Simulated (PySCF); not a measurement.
# AsBr⁺: spin, charge, geometry and surroundings

How does AsBr⁺ answer to another spin, charge, distance or environment?

Computed with PySCF 2.14.0. Level: each script names its method and basis.

5 further runs of the same task are left out: 5 that didn't finish.

## 1. Starting geometry

AsBr⁺: 2 atoms, charge 1, spin multiplicity 2.

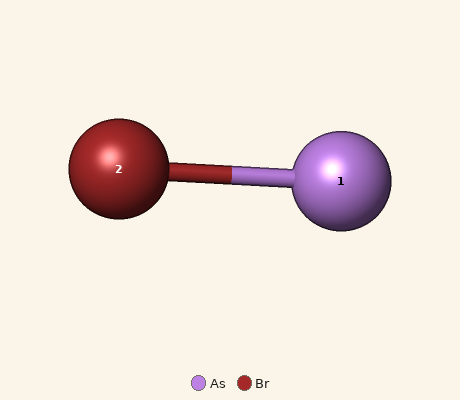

As it starts; arsenic purple, bromine red; atoms are numbered from 1 in the order of the file.

## 2. The base run

Contents of input.py:

```python
from pyscf import gto, dft

mol = gto.M(
    atom='As 0 0 0; Br 0 0 2.39',
    basis='lanl2dz',
    ecp={'As': 'lanl2dz', 'Br': 'lanl2dz'},
    charge=1,
    spin=1,
    verbose=4,
)
mf = dft.UKS(mol, xc='wb97x')
mf.kernel()
mf.mulliken_pop()
mf.dip_moment()
print('orbital energies (hartree):', [e[max(0, n-3):n+3].round(4) for e, n in zip(mf.mo_energy, mol.nelec)])
```

Command:

```bash
OMP_NUM_THREADS=1 python input.py
```

The log of this run is left out.

It gives: E(SCF) = -18.894367 Eh, ⟨S²⟩ = 0.764.

The bond length is a typed value, not an optimised one. The dipole of an ion depends on the origin.

## 3. Bond 2.318 Å

Edit 1 changes bond length: 2.39 Å → 2.318 Å.

Changes to input.py since step 2:

```diff
@@ -3,3 +3,3 @@
 mol = gto.M(
-    atom='As 0 0 0; Br 0 0 2.39',
+    atom='As 0 0 0; Br 0 0 2.318',
     basis='lanl2dz',
```

Command:

```bash
OMP_NUM_THREADS=1 python input.py
```

Log:

```text
PySCF version 2.14.0

[INPUT] verbose = 4
[INPUT] num. atoms = 2
[INPUT] num. electrons = 11
[INPUT] charge = 1
[INPUT] spin (= nelec alpha-beta = 2S) = 1
[INPUT] symmetry False subgroup None
[INPUT] Mole.unit = angstrom
[INPUT] Symbol           X                Y                Z      unit          X                Y                Z       unit  Magmom
[INPUT]  1 As     0.000000000000   0.000000000000   0.000000000000 AA    0.000000000000   0.000000000000   0.000000000000 Bohr   0.0
[INPUT]  2 Br     0.000000000000   0.000000000000   2.318000000000 AA    0.000000000000   0.000000000000   4.380385156742 Bohr   0.0

nuclear repulsion = 7.99016496212252
number of shells = 8
number of NR pGTOs = 24
number of NR cGTOs = 16
basis = lanl2dz
ecp = {'As': 'lanl2dz', 'Br': 'lanl2dz'}

******** <class 'pyscf.dft.uks.UKS'> ********
method = UKS
initial guess = minao
damping factor = 0
level_shift factor = 0
DIIS = <class 'pyscf.scf.diis.CDIIS'>
diis_start_cycle = 1
diis_space = 8
diis_damp = 0
SCF conv_tol = 1e-09
SCF conv_tol_grad = None
SCF max_cycles = 50
direct_scf = True
direct_scf_tol = 1e-13
number electrons alpha = 6  beta = 5
XC library pyscf.dft.libxc version 7.0.0
    S. Lehtola, C. Steigemann, M. J.T. Oliveira, and M. A.L. Marques.,  SoftwareX 7, 1–5 (2018)
XC functionals = wb97x
    J.-D. Chai and M. Head-Gordon.,  J. Chem. Phys. 128, 084106 (2008)
radial grids:
    Treutler-Ahlrichs [JCP 102, 346 (1995); DOI:10.1063/1.469408] (M4) radial grids

becke partition: Becke, JCP 88, 2547 (1988); DOI:10.1063/1.454033
pruning grids: <function nwchem_prune>
grids dens level: 3
symmetrized grids: False
atomic radii adjust function: <function treutler_atomic_radii_adjust>
small_rho_cutoff = 0
Set gradient conv threshold to 3.16228e-05
tot grids = 40848
init E= 3.0728132539243

[... the frontier-level lines of each cycle are left out ...]

cycle= 1 E= -18.7877893140398  delta_E= -21.9  |g|= 0.423  |ddm|=  3.3
cycle= 2 E= -18.8906738537647  delta_E= -0.103  |g|= 0.0778  |ddm|= 0.687
cycle= 3 E= -18.8917183665045  delta_E= -0.00104  |g|= 0.0668  |ddm|= 0.161
cycle= 4 E= -18.8961711400578  delta_E= -0.00445  |g|= 0.00963  |ddm|= 0.0804
cycle= 5 E= -18.8963567470101  delta_E= -0.000186  |g|= 0.00319  |ddm|= 0.0209
cycle= 6 E= -18.8964250147342  delta_E= -6.83e-05  |g|= 0.00177  |ddm|= 0.0139
cycle= 7 E= -18.8964592358163  delta_E= -3.42e-05  |g|= 0.000902  |ddm|= 0.0133
cycle= 8 E= -18.8964709705073  delta_E= -1.17e-05  |g|= 0.000349  |ddm|= 0.00923
cycle= 9 E= -18.8964728218962  delta_E= -1.85e-06  |g|= 0.000104  |ddm|= 0.00442
cycle= 10 E= -18.896472911533  delta_E= -8.96e-08  |g|= 5.2e-05  |ddm|= 0.000819
cycle= 11 E= -18.8964729202564  delta_E= -8.72e-09  |g|= 1.55e-05  |ddm|= 0.000242
cycle= 12 E= -18.8964729211626  delta_E= -9.06e-10  |g|= 7.66e-06  |ddm|= 5.28e-05
Extra cycle  E= -18.8964729216011  delta_E= -4.39e-10  |g|= 7.24e-06  |ddm|= 2.98e-05
converged SCF energy = -18.8964729216011  <S^2> = 0.75840211  2S+1 = 2.0083845
 ** Mulliken pop       alpha | beta **
pop of  0 As 4s        0.21410 | 0.21226
pop of  0 As 5s        0.79242 | 0.78844
pop of  0 As 4px       0.61806 | 0.04904
pop of  0 As 4py       0.11216 | 0.06756
pop of  0 As 4pz       0.29052 | 0.25923
pop of  0 As 5px       0.37209 | 0.05836
pop of  0 As 5py       0.09483 | 0.06940
pop of  0 As 5pz       0.08574 | 0.08404
pop of  1 Br 4s        0.24634 | 0.24572
pop of  1 Br 5s        0.75442 | 0.75324
pop of  1 Br 4px       0.56010 | 0.48043
pop of  1 Br 4py       0.43173 | 0.46626
pop of  1 Br 4pz       0.37858 | 0.40231
pop of  1 Br 5px       0.43653 | 0.41217
pop of  1 Br 5py       0.37450 | 0.39677
pop of  1 Br 5pz       0.23787 | 0.25476
In total             6.00000 | 5.00000
 ** Mulliken atomic charges   ( Nelec_alpha | Nelec_beta ) **
charge of  0As =      0.83174  (     2.57993      1.58833 )
charge of  1Br =      0.16826  (     3.42007      3.41167 )

WARN: System has nonzero charge 1; the dipole moment is origin-dependent.
Location of origin: [0. 0. 0.]

Dipole moment(X, Y, Z, Debye):  0.00000, -0.00000,  2.18517
orbital energies (hartree): [array([-0.6961, -0.6731, -0.5976, -0.3663, -0.2472,  0.1985]), array([-0.6971, -0.6751, -0.6619, -0.3493, -0.3199, -0.2357])]
```

Wall time 1.7 s (1 thread of Arm Neoverse V1, shared host); peak memory 0.14 GiB.

This run: E(SCF) = -18.896473 Eh (-0.0573 eV from the base), 12 cycles, ⟨S²⟩ = 0.758.

## 4. Charge +2 (triplet)

Edit 2 changes charge: 1 → 2; spin (2S): 1 → 2.

Changes to input.py since step 2:

```diff
@@ -6,4 +6,4 @@
     ecp={'As': 'lanl2dz', 'Br': 'lanl2dz'},
-    charge=1,
-    spin=1,
+    charge=2,
+    spin=2,
     verbose=4,
```

Command:

```bash
OMP_NUM_THREADS=1 python input.py
```

Log:

```text
[... 4 set-up lines left out, the same as in an earlier log ...]
[INPUT] num. electrons = 10
[INPUT] charge = 2
[INPUT] spin (= nelec alpha-beta = 2S) = 2
[... 4 set-up lines left out, the same as in an earlier log ...]
[INPUT]  2 Br     0.000000000000   0.000000000000   2.390000000000 AA    0.000000000000   0.000000000000   4.516445437710 Bohr   0.0
[... 1 set-up line left out, the same as in an earlier log ...]
nuclear repulsion = 7.74945706368201
[... 20 set-up lines left out, the same as in an earlier log ...]
number electrons alpha = 6  beta = 4
[... 15 set-up lines left out, the same as in an earlier log ...]
init E= 3.08297662231498

[... the frontier-level lines of each cycle are left out ...]

cycle= 1 E= -18.0380655263533  delta_E= -21.1  |g|= 0.508  |ddm|= 3.31
cycle= 2 E= -18.2167960890842  delta_E= -0.179  |g|= 0.119  |ddm|= 0.888
cycle= 3 E= -18.2292390796575  delta_E= -0.0124  |g|= 0.0537  |ddm|= 0.248
cycle= 4 E= -18.2326529764366  delta_E= -0.00341  |g|= 0.00725  |ddm|= 0.0801
cycle= 5 E= -18.2327551010503  delta_E= -0.000102  |g|= 0.00177  |ddm|= 0.0184
cycle= 6 E= -18.2327712446269  delta_E= -1.61e-05  |g|= 0.000724  |ddm|= 0.00718
cycle= 7 E= -18.232775502604  delta_E= -4.26e-06  |g|= 0.000442  |ddm|= 0.00396
cycle= 8 E= -18.2327779633464  delta_E= -2.46e-06  |g|= 0.000367  |ddm|= 0.00285
cycle= 9 E= -18.2327822365238  delta_E= -4.27e-06  |g|= 0.000263  |ddm|= 0.0064
cycle= 10 E= -18.2327850376652  delta_E= -2.8e-06  |g|= 0.000166  |ddm|= 0.0064
cycle= 11 E= -18.2327863725524  delta_E= -1.33e-06  |g|= 4.26e-05  |ddm|= 0.00724
cycle= 12 E= -18.2327864013107  delta_E= -2.88e-08  |g|= 3.41e-05  |ddm|= 0.000723
cycle= 13 E= -18.2327864145498  delta_E= -1.32e-08  |g|= 3.34e-05  |ddm|= 0.000179
cycle= 14 E= -18.2327864223891  delta_E= -7.84e-09  |g|= 3.34e-05  |ddm|= 0.000106
cycle= 15 E= -18.2327864039689  delta_E= 1.84e-08  |g|= 3.33e-05  |ddm|= 0.00025
cycle= 16 E= -18.2327862553354  delta_E= 1.49e-07  |g|= 3.26e-05  |ddm|= 0.00205
cycle= 17 E= -18.2327855186552  delta_E= 7.37e-07  |g|= 2.67e-05  |ddm|= 0.0115
cycle= 18 E= -18.2327848107993  delta_E= 7.08e-07  |g|= 1.76e-05  |ddm|= 0.017
cycle= 19 E= -18.2327847572625  delta_E= 5.35e-08  |g|= 1.23e-05  |ddm|= 0.00229
cycle= 20 E= -18.2327846467279  delta_E= 1.11e-07  |g|= 1.13e-05  |ddm|= 0.0104
cycle= 21 E= -18.2327846468791  delta_E= -1.51e-10  |g|= 5.13e-06  |ddm|= 0.000534
Extra cycle  E= -18.2327846470358  delta_E= -1.57e-10  |g|= 4.41e-06  |ddm|= 1.6e-05
converged SCF energy = -18.2327846470358  <S^2> = 2.0011047  2S+1 = 3.0007364
 ** Mulliken pop       alpha | beta **
pop of  0 As 4s        0.21815 | 0.21593
pop of  0 As 5s        0.80176 | 0.79870
pop of  0 As 4px       0.04774 | 0.04314
pop of  0 As 4py       0.67987 | 0.00042
pop of  0 As 4pz       0.22330 | 0.22808
pop of  0 As 5px       0.03578 | 0.03875
pop of  0 As 5py       0.31088 | 0.00038
pop of  0 As 5pz       0.04215 | 0.05417
pop of  1 Br 4s        0.24960 | 0.24790
pop of  1 Br 5s        0.76158 | 0.75964
pop of  1 Br 4px       0.56043 | 0.53195
pop of  1 Br 4py       0.64722 | 0.00521
pop of  1 Br 4pz       0.46200 | 0.44277
pop of  1 Br 5px       0.36568 | 0.37648
pop of  1 Br 5py       0.35240 | 0.00368
pop of  1 Br 5pz       0.24147 | 0.25281
In total             6.00000 | 4.00000
 ** Mulliken atomic charges   ( Nelec_alpha | Nelec_beta ) **
charge of  0As =      1.26081  (     2.35962      1.37957 )
charge of  1Br =      0.73919  (     3.64038      2.62043 )

WARN: System has nonzero charge 2; the dipole moment is origin-dependent.
Location of origin: [0. 0. 0.]

Dipole moment(X, Y, Z, Debye):  0.00000, -0.00000,  8.55392
orbital energies (hartree): [array([-0.9802, -0.9583, -0.8767, -0.6153, -0.5299, -0.0108]), array([-1.2068, -0.9553, -0.9386, -0.6716, -0.5987, -0.5547])]
```

It took 2.2 s on 1 thread of Arm Neoverse V1, shared host.

Outcome: E(SCF) = -18.232785 Eh (+18.0026 eV from the base), ⟨S²⟩ = 2.001.

## 5. Electric field 0.01 a.u.

Edit 3 changes electric field: none → 0.01 a.u.

Changes to input.py since step 2:

```diff
@@ -11,2 +11,7 @@
 mf = dft.UKS(mol, xc='wb97x')
+field = 0.01  # electric field along z, atomic units
+h = mf.get_hcore() + field*mol.intor('int1e_r')[2]
+mf.get_hcore = lambda *args: h
+e_nuc = mol.energy_nuc() - field*mol.atom_charges() @ mol.atom_coords()[:, 2]
+mf.energy_nuc = lambda *args: e_nuc
 mf.kernel()
```

Command:

```bash
OMP_NUM_THREADS=1 python input.py
```

Log:

```text
[... 50 set-up lines left out, the same as in an earlier log ...]
init E= 3.08297662231497

[... the frontier-level lines of each cycle are left out ...]

cycle= 1 E= -18.7456360170525  delta_E= -21.8  |g|= 0.48  |ddm|= 3.31
cycle= 2 E= -18.8306720985723  delta_E= -0.085  |g|= 0.272  |ddm|= 0.847
cycle= 3 E= -18.8831433478206  delta_E= -0.0525  |g|= 0.147  |ddm|= 0.455
cycle= 4 E= -18.9046292494095  delta_E= -0.0215  |g|= 0.0166  |ddm|= 0.161
cycle= 5 E= -18.9053041619094  delta_E= -0.000675  |g|= 0.00753  |ddm|= 0.0383
cycle= 6 E= -18.9056090019746  delta_E= -0.000305  |g|= 0.00306  |ddm|= 0.034
cycle= 7 E= -18.9056985396654  delta_E= -8.95e-05  |g|= 0.0021  |ddm|= 0.0184
cycle= 8 E= -18.9057748417676  delta_E= -7.63e-05  |g|= 0.00143  |ddm|= 0.0204
cycle= 9 E= -18.9058399077747  delta_E= -6.51e-05  |g|= 0.000951  |ddm|= 0.0305
cycle= 10 E= -18.9058534958866  delta_E= -1.36e-05  |g|= 0.000551  |ddm|= 0.0159
cycle= 11 E= -18.9058547961235  delta_E= -1.3e-06  |g|= 0.000213  |ddm|= 0.0056
cycle= 12 E= -18.9058548809249  delta_E= -8.48e-08  |g|= 5.84e-05  |ddm|= 0.00111
cycle= 13 E= -18.9058549077115  delta_E= -2.68e-08  |g|= 6.37e-05  |ddm|= 0.0007
cycle= 14 E= -18.9058549129816  delta_E= -5.27e-09  |g|= 8.59e-06  |ddm|= 0.000124
cycle= 15 E= -18.9058549133309  delta_E= -3.49e-10  |g|= 3.98e-06  |ddm|= 3.89e-05
Extra cycle  E= -18.9058549134629  delta_E= -1.32e-10  |g|= 3.93e-06  |ddm|= 1.66e-05
converged SCF energy = -18.9058549134629  <S^2> = 0.78421438  2S+1 = 2.0339266
 ** Mulliken pop       alpha | beta **
pop of  0 As 4s        0.21254 | 0.21065
pop of  0 As 5s        0.78734 | 0.78331
pop of  0 As 4px       0.14083 | 0.05858
pop of  0 As 4py       0.60940 | 0.04524
pop of  0 As 4pz       0.29927 | 0.25363
pop of  0 As 5px       0.12784 | 0.06986
pop of  0 As 5py       0.38853 | 0.06229
pop of  0 As 5pz       0.12461 | 0.11584
pop of  1 Br 4s        0.24736 | 0.24669
pop of  1 Br 5s        0.75787 | 0.75657
pop of  1 Br 4px       0.39665 | 0.48238
pop of  1 Br 4py       0.56797 | 0.48967
pop of  1 Br 4pz       0.35072 | 0.38953
pop of  1 Br 5px       0.33950 | 0.38917
pop of  1 Br 5py       0.42929 | 0.40280
pop of  1 Br 5pz       0.22028 | 0.24379
In total             6.00000 | 5.00000
 ** Mulliken atomic charges   ( Nelec_alpha | Nelec_beta ) **
charge of  0As =      0.71025  (     2.69035      1.59940 )
charge of  1Br =      0.28975  (     3.30965      3.40060 )

WARN: System has nonzero charge 1; the dipole moment is origin-dependent.
Location of origin: [0. 0. 0.]

Dipole moment(X, Y, Z, Debye): -0.00000, -0.00000,  3.80892
orbital energies (hartree): [array([-0.6661, -0.6364, -0.581 , -0.3559, -0.2448,  0.203 ]), array([-0.6717, -0.646 , -0.6303, -0.3345, -0.3072, -0.234 ])]
```

Wall time 1.8 s (1 thread of Arm Neoverse V1, shared host).

This run: E(SCF) = -18.905855 Eh, 15 cycles, ⟨S²⟩ = 0.784.

## 6. Electric field 0.05 a.u.

Edit 4 changes electric field: none → 0.05 a.u.

Changes to input.py since step 2:

```diff
@@ -11,2 +11,7 @@
 mf = dft.UKS(mol, xc='wb97x')
+field = 0.05  # electric field along z, atomic units
+h = mf.get_hcore() + field*mol.intor('int1e_r')[2]
+mf.get_hcore = lambda *args: h
+e_nuc = mol.energy_nuc() - field*mol.atom_charges() @ mol.atom_coords()[:, 2]
+mf.energy_nuc = lambda *args: e_nuc
 mf.kernel()
```

Command:

```bash
OMP_NUM_THREADS=1 python input.py
```

Log:

```text
[... 50 set-up lines left out, the same as in an earlier log ...]
init E= 3.08297662231498

[... the frontier-level lines of each cycle are left out ...]

cycle= 1 E= -17.8139619229392  delta_E= -20.9  |g|= 0.815  |ddm|= 3.57
cycle= 2 E= -17.85600646849  delta_E= -0.042  |g|= 0.869  |ddm|= 2.24
cycle= 3 E= -18.9628919932069  delta_E= -1.11  |g|= 0.246  |ddm|= 1.19
cycle= 4 E= -18.9976709184561  delta_E= -0.0348  |g|= 0.156  |ddm|= 0.14
cycle= 5 E= -19.020047257798  delta_E= -0.0224  |g|= 0.0218  |ddm|= 0.156
cycle= 6 E= -19.0206368391843  delta_E= -0.00059  |g|= 0.00464  |ddm|= 0.0288
cycle= 7 E= -19.0207619887849  delta_E= -0.000125  |g|= 0.00356  |ddm|= 0.0153
cycle= 8 E= -19.0209472985534  delta_E= -0.000185  |g|= 0.00356  |ddm|= 0.0248
cycle= 9 E= -19.0209151369476  delta_E= 3.22e-05  |g|= 0.00352  |ddm|= 0.00422
cycle= 10 E= -19.0206368360367  delta_E= 0.000278  |g|= 0.00343  |ddm|= 0.0692
cycle= 11 E= -19.0206216035879  delta_E= 1.52e-05  |g|= 0.00122  |ddm|= 0.0305
cycle= 12 E= -19.0206269955104  delta_E= -5.39e-06  |g|= 0.000347  |ddm|= 0.00759
cycle= 13 E= -19.0206281549423  delta_E= -1.16e-06  |g|= 0.000125  |ddm|= 0.00539
cycle= 14 E= -19.0206279111672  delta_E= 2.44e-07  |g|= 0.000113  |ddm|= 0.00304
cycle= 15 E= -19.0206279302309  delta_E= -1.91e-08  |g|= 0.000139  |ddm|= 0.00113
cycle= 16 E= -19.0206279501677  delta_E= -1.99e-08  |g|= 1.68e-05  |ddm|= 0.000583
cycle= 17 E= -19.0206279505916  delta_E= -4.24e-10  |g|= 6.12e-06  |ddm|= 9.24e-05
Extra cycle  E= -19.0206279508272  delta_E= -2.36e-10  |g|= 6.99e-06  |ddm|= 2.34e-05
converged SCF energy = -19.0206279508272  <S^2> = 0.77028184  2S+1 = 2.02018
 ** Mulliken pop       alpha | beta **
pop of  0 As 4s        0.20665 | 0.20481
pop of  0 As 5s        0.76833 | 0.76302
pop of  0 As 4px       0.12010 | 0.16714
pop of  0 As 4py       0.53899 | 0.09091
pop of  0 As 4pz       0.31425 | 0.29916
pop of  0 As 5px       0.14530 | 0.20531
pop of  0 As 5py       0.44758 | 0.13669
pop of  0 As 5pz       0.22039 | 0.22597
pop of  1 Br 4s        0.25195 | 0.25109
pop of  1 Br 5s        0.77057 | 0.76928
pop of  1 Br 4px       0.45783 | 0.36858
pop of  1 Br 4py       0.61843 | 0.45382
pop of  1 Br 4pz       0.32905 | 0.33768
pop of  1 Br 5px       0.29945 | 0.25896
pop of  1 Br 5py       0.37231 | 0.31857
pop of  1 Br 5pz       0.13882 | 0.14900
In total             6.00000 | 5.00000
 ** Mulliken atomic charges   ( Nelec_alpha | Nelec_beta ) **
charge of  0As =      0.14540  (     2.76159      2.09301 )
charge of  1Br =      0.85460  (     3.23841      2.90699 )

WARN: System has nonzero charge 1; the dipole moment is origin-dependent.
Location of origin: [0. 0. 0.]

Dipole moment(X, Y, Z, Debye):  0.00000, -0.00000, 11.04295
orbital energies (hartree): [array([-0.5912, -0.5654, -0.5081, -0.2849, -0.1766,  0.2153]), array([-0.598 , -0.5496, -0.537 , -0.2785, -0.2505, -0.1672])]
```

Wall time 2 s (1 thread of Arm Neoverse V1, shared host).

Result: E(SCF) = -19.020628 Eh, ⟨S²⟩ = 0.770.

## 7. All runs together

| run | E(SCF) (hartree) | from base (eV) | cycles | gap, α spin (eV) |
| --- | --- | --- | --- | --- |
| base | -18.894367 | 0 | 25 | 6.25 |
| bond 2.318 Å | -18.896473 | -0.0573 | 12 | 6.29 |
| charge +2 (triplet) | -18.232785 | +18.0026 | 21 | 7.11 |
| electric field 0.01 a.u. | -18.905855 | not comparable | 15 | 6.13 |
| electric field 0.05 a.u. | -19.020628 | not comparable | 17 | 6.07 |

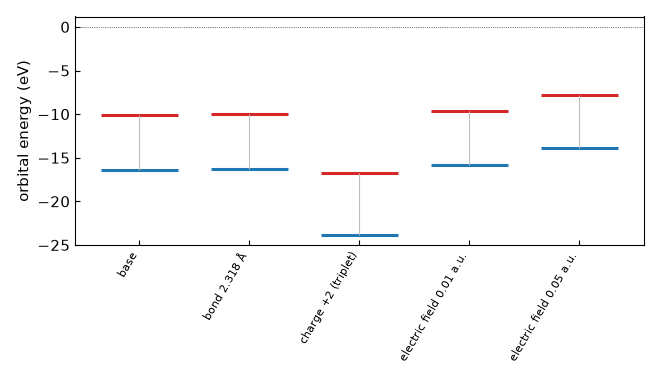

Highest filled (blue) and lowest empty (red) level of each run. Open-shell runs show the α spin alone.

**Reading.** At the SCF level, going to the triplet with one electron fewer costs 18.00 eV at fixed geometry, which need not be the lowest ionisation.
